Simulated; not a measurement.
# Neighbours in YSb, shell by shell

YSb, cubic, space group Fm3̄m (No. 225), with a = 6.117 Å. This is the relaxed structure, by PBEsol.

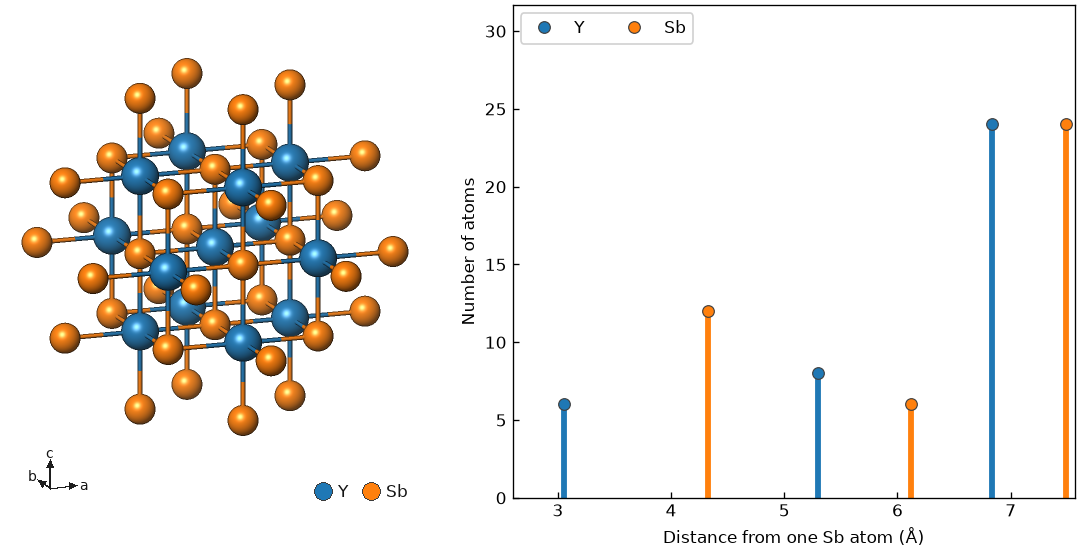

Counting outward from one Sb, the atoms come in shells: 6 Y at 3.06 Å, 12 Sb at 4.33 Å, 8 Y at 5.30 Å and 6 Sb at 6.12 Å. A pair distribution function has its peaks at these distances, each broadened by the atoms' motion. The nearest other Sb atoms lie 4.33 Å away, 1.41 times as far as the first shell.

| distance (Å) | element | atoms |
| --- | --- | --- |
| 3.058 | Y | 6 |
| 4.325 | Sb | 12 |
| 5.297 | Y | 8 |
| 6.117 | Sb | 6 |
| 6.839 | Y | 24 |
| 7.491 | Sb | 24 |

Measured cost: 16 s on 4 threads of Arm Neoverse V2, shared host (cell relaxation, PBEsol, YSb, 2 atoms, k-mesh 22×22×22, cutoff 420 eV).
